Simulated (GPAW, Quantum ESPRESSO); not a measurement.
The O K edge of atom 3 in KClO3 (R3m), with 1 Cl at 1.51 Å (terminal, site symmetry m), was computed in 2 ways: full core hole (charged cell) and no core hole. Program and functional: Quantum ESPRESSO XSpectra, LDA, Lorentzian half width 0.3 eV up to 4 eV, rising linearly to 2.5 eV at 25 eV; cells of 5 and 20 atoms (the run without a hole in the smaller).

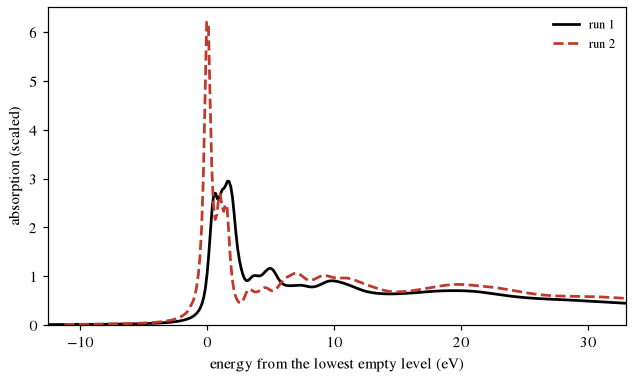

Each run is counted from its own lowest empty level or Fermi level and scaled to a mean of 1 over its first 20 eV. (XSpectra's own axis starts at xe0, in the gap; it has been shifted.)

Q: Which run is which?

Run 1: no core hole (area from −2 to 6 eV 10.2, main maxima 0.5 eV (2.70), 1.6 eV (2.95), 4.9 eV (1.16) and 9.9 eV (0.90)). Run 2: full core hole (charged cell) (area from −2 to 6 eV 11.0, main maxima 0.1 eV (6.21), 1.0 eV (2.68), 1.4 eV (2.47) and 7.0 eV (1.06)). With each curve scaled to its own mean, the area from −2 to 6 eV with the hole is 11.0 against 10.2, and the centre of weight from −1 to 20 eV moves by -0.2 eV (first and strongest maxima below 20 eV: 0.5 eV (2.70), 1.6 eV (2.95) and 4.9 eV (1.16) without the hole, 0.1 eV (6.21), 1.0 eV (2.68) and 1.4 eV (2.47) with it); the shape changes all the same, by 69 % r.m.s.

Measured cost of this study's runs, whether or not they are used above (LDA, KClO3), on shared hosts:

| program | run | atoms | k-mesh | cutoff | spectrum's k-mesh | empty bands | core hole | hardware | wall time |
| --- | --- | --- | --- | --- | --- | --- | --- | --- | --- |
| Quantum ESPRESSO's pw.x | SCF | 5 | 6×6×6 | 50 Ry | – | – | – | 4 MPI ranks of Arm Neoverse V1 | 31 s |
| Quantum ESPRESSO's xspectra.x | absorption spectrum | 5 | 5×5×5 | 50 Ry | – | – | – | 4 MPI ranks of Arm Neoverse V1 | 83 s |
| Quantum ESPRESSO's xspectra.x | a stored spectrum broadened anew | 5 | 5×5×5 | 50 Ry | – | – | – | 1 thread of Arm Neoverse V1 | 5.7 s |
| Quantum ESPRESSO's pw.x | SCF | 20 | 3×3×3 | 50 Ry | – | – | – | 4 MPI ranks of Arm Neoverse V1 | 2.7 min |
| Quantum ESPRESSO's ld1.x | pseudopotential | 20 | – | – | – | – | FCH | 1 thread of Arm Neoverse V1 | 0.65 s |
| Quantum ESPRESSO's pw.x | SCF | 20 | 3×3×3 | 50 Ry | – | – | FCH | 4 MPI ranks of Arm Neoverse V1 | 2.7 min |
| Quantum ESPRESSO's xspectra.x | absorption spectrum | 20 | 4×4×4 | 50 Ry | – | – | FCH | 8 MPI ranks of Arm Neoverse V2 | 3 min |
| Quantum ESPRESSO's xspectra.x | a stored spectrum broadened anew | 20 | 4×4×4 | 50 Ry | – | – | FCH | 1 thread of Arm Neoverse V2 | 3.4 s |
| Quantum ESPRESSO's pw.x | SCF | 20 | 3×3×3 | 50 Ry | – | – | XCH | 4 MPI ranks of Arm Neoverse V1 | 2.4 min |

Each time is that of one step. Some steps read the files of earlier runs, which need not all be listed here.

[Hosts, paths, dates, database ids (printed as entryN), source tags and the programs' standing remarks are cut or masked in the printed files.]

[Lists of maxima count a maximum above −3 eV only where it reaches 4 % of the highest in the window and stands out from its surroundings by 2 % of it (1.5 % where it reaches 55 %); shoulders and weaker maxima are passed over, and of the rest the first, up to two pre-edge ones and the few strongest are named.]

[This study's Quantum ESPRESSO runs used version 7.5.]
